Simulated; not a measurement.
# Magnetic order in a calculation of MnSe

MnSe in the tetragonal space group P4/nmm. Collinear spins, PBEsol+U. Red arrows stand for moments up, blue ones for moments down; the arrows' direction in space is only a way to draw them. Other atoms are drawn small. Thin lines mark a cell that repeats in the calculation.

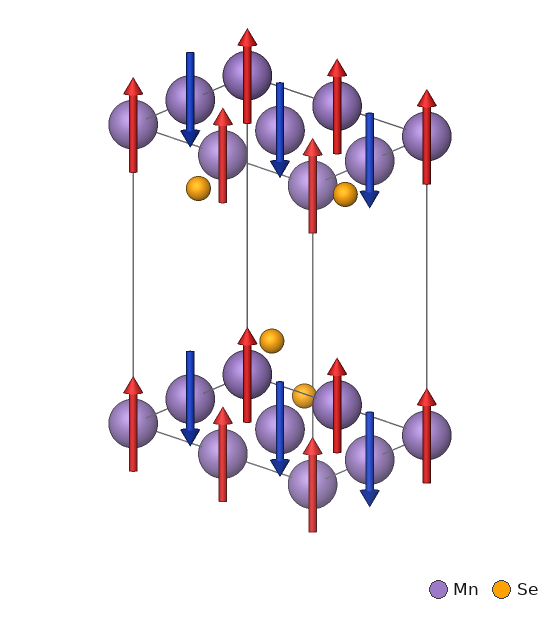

The Mn atoms carry 3.84 μB each, as the program attributes them to the atoms. Counted once each, as many moments point up as down, so the order is antiferromagnetic; the picture shows some atoms more than once. Seen from any one Mn atom, of the 4 Mn at 2.55 Å, 2 are parallel and 2 antiparallel; all four Mn at 3.61 Å are antiparallel; all four Mn at 5.11 Å are parallel. Whether this order is the lowest in energy takes runs of other orders to tell.

The run (SCF, PBEsol+U, spin-polarised, MnSe, 8 atoms, k-mesh 7×7×7, cutoff 420 eV) took 52 s on 2 threads of Arm Neoverse V1, shared host.
